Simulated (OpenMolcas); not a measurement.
C$_{3}$H$_{6}$O$_{6}$Tc (charge +1): single-point calculation (part 2 of 2)

The same run, continued: C$_{3}$H$_{6}$O$_{6}$Tc, charge +1; PBE/def2-SVP, RKS (OpenMolcas 26.06). The geometry comes from this level: GFN2-xTB.

Geometry of the input (Å):
```
Tc -0.2189  -0.2172  -0.2248
O  -0.0326  -0.0055  2.0396
H  0.8366  -0.2546  2.3741
H  -0.6876  -0.4231  2.6083
C  -0.2251  -0.2142  -2.1546
O  -0.2115  -0.1861  -3.2922
O  2.0413  -0.0251  0.0089
H  2.3737  0.8518  -0.2136
H  2.6114  -0.6661  -0.4275
C  -2.1484  -0.2290  -0.2419
O  -3.2864  -0.2161  -0.2258
O  0.0101  2.0385  -0.0094
H  -0.1960  2.3557  0.8772
H  -0.4325  2.6221  -0.6333
C  -0.2285  -2.1465  -0.2478
O  -0.2055  -3.2846  -0.2373
```

Log, continued
```
      Cartesian coordinates in angstrom:
      -----------------------------------------------------
      No.  Label        X            Y            Z
      -----------------------------------------------------
       1   TC1       -0.21892000  -0.21723000  -0.22482000
       2   O2        -0.03263000  -0.00549000   2.03965000
       3   H3         0.83659000  -0.25460000   2.37411000
       4   H4        -0.68761000  -0.42306000   2.60827000
       5   C5        -0.22514000  -0.21425000  -2.15457000
       6   O6        -0.21146000  -0.18614000  -3.29221000
       7   O7         2.04127000  -0.02513000   0.00892000
       8   H8         2.37368000   0.85182000  -0.21361000
       9   H9         2.61140000  -0.66609000  -0.42748000
      10   C10       -2.14842000  -0.22897000  -0.24192000
      11   O11       -3.28644000  -0.21614000  -0.22585000
      12   O12        0.01010000   2.03853000  -0.00936000
      13   H13       -0.19596000   2.35570000   0.87725000
      14   H14       -0.43245000   2.62211000  -0.63333000
      15   C15       -0.22846000  -2.14649000  -0.24777000
      16   O16       -0.20553000  -3.28457000  -0.23728000
      -----------------------------------------------------
      Nuclear repulsion energy =  637.84092446
--

++    Orbital specifications:
      -----------------------

      Symmetry species               1
                                     a
      Frozen orbitals                0
      Aufbau                        43
      Start temperature = 0.500
      End temperature   = 0.010
      Temperature Factor= 0.460
      Deleted orbitals               0
      Total number of orbitals     187
      Number of basis functions    187
--

      Molecular charge                           1.000

      Numerical integration parameters
      --------------------------------
      Radial quadrature type:                         MHL
      Size of radial grid:                            75
      Lebedev angular grid:                           29
      Angular grid pruned with the crowding factor:  3.00E+00
                                 and fading factor:  6.00E+00
      Screening threshold for integral computation:   1.00E-11
      Radial quadrature accuracy:                     1.00E-25
      Maximum batch size:                             128
      AO values are stored on disk
      The same grid will be used for all iterations.

      DFT functional specifications
      -----------------------------
      Using Libxc version: 6.2.2
      Please cite the following reference:
      S. Lehtola, C. Steigemann, M. J.T. Oliveira, and M. A.L. Marques.,  SoftwareX 7, 1–5 (2018) doi:10.1016/j.softx.2017.11.002

      * Perdew, Burke & Ernzerhof
        - J. P. Perdew, K. Burke, and M. Ernzerhof.,  Phys. Rev. Lett. 77, 3865 (1996) doi:10.1103/PhysRevLett.77.3865
        - J. P. Perdew, K. Burke, and M. Ernzerhof.,  Phys. Rev. Lett. 78, 1396 (1997) doi:10.1103/PhysRevLett.78.1396
      * Perdew, Burke & Ernzerhof
        - J. P. Perdew, K. Burke, and M. Ernzerhof.,  Phys. Rev. Lett. 77, 3865 (1996) doi:10.1103/PhysRevLett.77.3865
        - J. P. Perdew, K. Burke, and M. Ernzerhof.,  Phys. Rev. Lett. 78, 1396 (1997) doi:10.1103/PhysRevLett.78.1396

++    Optimization specifications:
      ----------------------------

      SCF Algorithm: LK-RI/DF
      LK screening threshold:                     4.50E-02
      Local-Exchange (LK) algorithm.
       - the density matrix is decomposed
      D(i)-D(i-1) density differences are used
      Number of density matrices in core                 5
      Maximum number of NDDO SCF iterations            100
      Maximum number of HF SCF iterations              100
      Threshold for SCF energy change             1.00E-09
      Threshold for density matrix                1.00E-04
      Threshold for Fock matrix                   1.50E-04
      Threshold for linear dependence             1.00E-09
      All orbitals punched on: SCFORB
--

      Input vectors read from INPORB
      Orbital file label: *Guess orbitals

++ Convergence information
                                   PBE        iterations: Energy and convergence statistics

Iter     Tot. PBE        One-elec.       Two-elec.     Energy      Max Dij or  Max Fij      DNorm      TNorm      AccCon     Time
         Energy          Energy          Energy        Change      Delta Norm                                                in Sec.
   1  -630.444753596 -2221.102867475   952.817189422   0.00E+00    5.18E-01*   1.19E+01*    1.48E+01   3.27E+02   None         3.
   2  -640.816740234 -2223.490837936   944.833173244  -1.04E+01*   2.67E-01*   4.30E-01*    2.48E+01   3.24E+02   EDIIS        2.
   3  -606.154326893 -2277.913603552  1033.918352202   3.47E+01*   2.89E-01*   3.79E-01*    2.30E+01   3.36E+02   EDIIS        2.
   4  -647.600483480 -2259.423041628   973.981633691  -4.14E+01*   5.54E-01*   3.29E-01*    2.17E+01   3.31E+02   EDIIS        2.
   5  -640.622810492 -2211.477693753   933.013958804   6.98E+00*   4.58E-01*   1.36E-01*    8.82E+00   3.20E+02   EDIIS        2.
   6  -647.654485410 -2254.887041976   969.391632109  -7.03E+00*   7.12E-01*   1.48E-01*    3.22E+00   3.28E+02   EDIIS        2.
   7  -645.654059953 -2231.095362963   947.600378552   2.00E+00*   1.09E-01*   8.59E-02*    4.73E+00   3.25E+02   EDIIS        2.
   8  -648.973688290 -2249.074917330   962.260304583  -3.32E+00*   2.12E-01*   4.87E-02*    1.33E+00   3.28E+02   EDIIS        2.
   9  -648.780412695 -2254.020625841   967.399288689   1.93E-01*   6.18E-02*   2.22E-02*    1.28E+00   3.29E+02   EDIIS        2.
  10  -649.005297996 -2251.850680649   965.004458195  -2.25E-01*   5.01E-02*   1.47E-02*    4.50E-01   3.28E+02   EDIIS        2.
  11  -649.008556874 -2252.111204516   965.261723185  -3.26E-03*   1.15E-01*   1.56E-02*    2.71E-01   3.29E+02   EDIIS        2.

       Fermi aufbau procedure completed!
      nOcc=   43

  12  -648.972641318 -2248.775029129   961.961463354   3.59E-02*   2.75E-02*   7.25E-03*    5.42E-01   3.28E+02   EDIIS        2.
  13  -649.019019631 -2250.467235609   963.607291521  -4.64E-02*   3.35E-02*   4.65E-03*    1.50E-01   3.28E+02   EDIIS        2.
  14  -649.017875895 -2251.851084217   964.992283865   1.14E-03*   2.03E-02*   3.78E-03*    1.70E-01   3.29E+02   EDIIS        2.
  15  -649.020730705 -2251.314726940   964.453071777  -2.85E-03*   5.93E-03*   3.63E-03*    8.57E-02   3.28E+02   EDIIS        2.
  16  -649.021996544 -2251.256843192   964.393922190  -1.27E-03*   1.36E-02*   1.63E-03*    3.07E-02   3.28E+02   EDIIS        2.
  17  -649.021282475 -2250.833354863   963.971147930   7.14E-04*   6.95E-03*   1.33E-03*    7.27E-02   3.28E+02   EDIIS        2.
  18  -649.021981790 -2251.166226994   964.303320747  -6.99E-04*   6.62E-03*   1.14E-03*    2.98E-02   3.28E+02   EDIIS        2.
  19  -649.021992577 -2251.032003904   964.169086870  -1.08E-05*   1.41E-03*   6.70E-04*    3.08E-02   3.28E+02   EDIIS        2.
  20  -649.022154656 -2251.183573560   964.320494447  -1.62E-04*   2.56E-03*   3.33E-04*    6.59E-03   3.28E+02   EDIIS        2.
  21  -649.022136251 -2251.114439643   964.251378935   1.84E-05*   5.91E-04*   1.65E-04*    1.20E-02   3.28E+02   EDIIS        2.
  22  -649.022161214 -2251.148462217   964.285376547  -2.50E-05*   4.16E-04*   8.44E-05     2.78E-03   3.28E+02   EDIIS        2.
  23  -649.022161800 -2251.168102272   964.305016014  -5.87E-07*   3.07E-04*   6.53E-05     2.15E-03   3.28E+02   EDIIS        2.
  24  -649.022162258 -2251.159016386   964.295929671  -4.57E-07*   1.38E-04*   6.27E-05     1.30E-03   3.28E+02   EDIIS        2.
  25  -649.022162487 -2251.157408902   964.294321958  -2.29E-07*   2.04E-04*   2.75E-05     7.40E-04   3.28E+02   EDIIS        2.
  26  -649.022162432 -2251.163535243   964.300448354   5.45E-08*   9.28E-05    2.15E-05     9.63E-04   3.28E+02   EDIIS        2.
  27  -649.022162554 -2251.157854849   964.294767838  -1.22E-07*   3.42E-05    1.67E-05     4.84E-04   3.28E+02   EDIIS        2.
  28  -649.022162588 -2251.159998244   964.296911198  -3.43E-08*   7.56E-05    9.16E-06     2.12E-04   3.28E+02   EDIIS        2.
  29  -649.022162574 -2251.157998850   964.294911819   1.44E-08*   4.01E-05    6.81E-06     3.52E-04   3.28E+02   EDIIS        2.
  30  -649.022162591 -2251.159305250   964.296218202  -1.71E-08*   1.97E-05    7.13E-06     1.64E-04   3.28E+02   EDIIS        2.
  31  -649.022162594 -2251.158922030   964.295834978  -3.66E-09*   2.75E-05    3.94E-06     9.77E-05   3.28E+02   EDIIS        2.
  32  -649.022162593 -2251.159857022   964.296769971   1.25E-09*   8.44E-06    2.27E-06     1.30E-04   3.28E+02   EDIIS        2.
  33  -649.022162596 -2251.159286381   964.296199328  -2.78E-09*   1.67E-05    3.46E-06     3.46E-05   3.28E+02   EDIIS        2.
  34  -649.022162595 -2251.159589523   964.296502471   1.31E-09*   7.31E-06    1.26E-06     9.26E-05   3.28E+02   EDIIS        2.
  35  -649.022162596 -2251.159298522   964.296211469  -1.36E-09*   3.60E-06    1.02E-06     3.02E-05   3.28E+02   EDIIS        2.
  36  -649.022162596 -2251.159372158   964.296285104  -1.43E-10    7.80E-06    9.53E-07     1.69E-05   3.28E+02   EDIIS        2.

       Convergence after  36 Iterations
--

 *****************************************************************************************************************************
 *                                             SCF/KS-DFT Program, Final results                                             *
 *                                                       Final Results                                                       *
 *****************************************************************************************************************************

 ###############################################################################
 ###    WARNING: Warning:                                                    ###
 ###     The program may have converged to a solution                        ###
 ###    with partial occupation numbers!                                     ###
 ###############################################################################
::    Total KS-DFT energy                            -649.0221625962
      One-electron energy                           -2251.1593721575
      Two-electron energy                             964.2962851041
      Nuclear repulsion energy                        637.8409244572
      Kinetic energy (interpolated)                   592.4079579593
      Virial theorem                                    1.0955662460
      Total spin, S(S+1)                                0.0000000000
      Total spin, S                                     0.0000000000
      Max non-diagonal density matrix element           0.0000077965
      Max non-diagonal Fock matrix element              0.0000009526

      No orbitals printed

++    Molecular charges:
      ------------------

      Mulliken charges per centre
      ---------------------------

                TC1     O2      H3      H4      C5      O6      O7      H8      H9      C10     O11     O12
      Total   15.3916  8.1689  0.7759  0.7674  5.8792  7.9439  8.1680  0.7766  0.7674  5.8802  7.9441  8.1683

      N-E     -0.3916 -0.1689  0.2241  0.2326  0.1208  0.0561 -0.1680  0.2234  0.2326  0.1198  0.0559 -0.1683

                H13     H14     C15     O16
      Total    0.7770  0.7672  5.8799  7.9444

      N-E      0.2230  0.2328  0.1201  0.0556

      Total electronic charge=   86.000000

      Total            charge=    1.000000
--

++    Molecular properties:
      ---------------------

      Charge (e):
                      =    1.0000
      Dipole Moment (debye):
      Origin of the operator (angstrom)=   -0.3182   -0.3165   -0.3246
                   X=  4.8741E+00               Y=  4.8669E+00               Z=  4.9881E+00           Total=  8.5044E+00
      Center of Charge (angstrom)
                     X=    0.69660040               Y=    0.69673319               Z=    0.71393143
      Quadrupole Moment (debye*angstrom):
      Origin of the operator (angstrom)=   -0.3182   -0.3165   -0.3246
                  XX= -5.3511E+01              XY=  2.6338E-01              XZ=  2.1829E-01              YY= -5.3528E+01
                  YZ=  4.0591E-01              ZZ= -5.3388E+01
      In traceless form (debye*angstrom)
                  XX= -5.3472E-02              XY=  3.9507E-01              XZ=  3.2744E-01              YY= -7.8606E-02
                  YZ=  6.0887E-01              ZZ=  1.3208E-01
--

--- Stop Module: scf /rc=_RC_ALL_IS_WELL_ ---
--- Module scf spent 1 minute 24 seconds ---

.##################.
.# Happy landing! #.
.##################.

    Timing: Wall=94.08 User=85.47 System=8.52
```

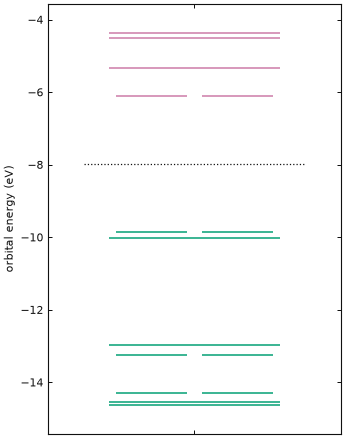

Orbital energies near the frontier; the dotted line parts filled from empty levels, and levels within 0.02 eV of each other stand side by side. Highest filled −9.85 eV, lowest empty −6.11 eV, 3.74 eV apart.

Results in brief

```csv
quantity,value
outcome,converged
total energy,−649.022163 hartree
basis functions,187
HOMO,−9.85 eV
LUMO,−6.11 eV
wall time,95 s
peak memory,0.28 GiB
```

Hardware: one thread of Arm Neoverse N1.
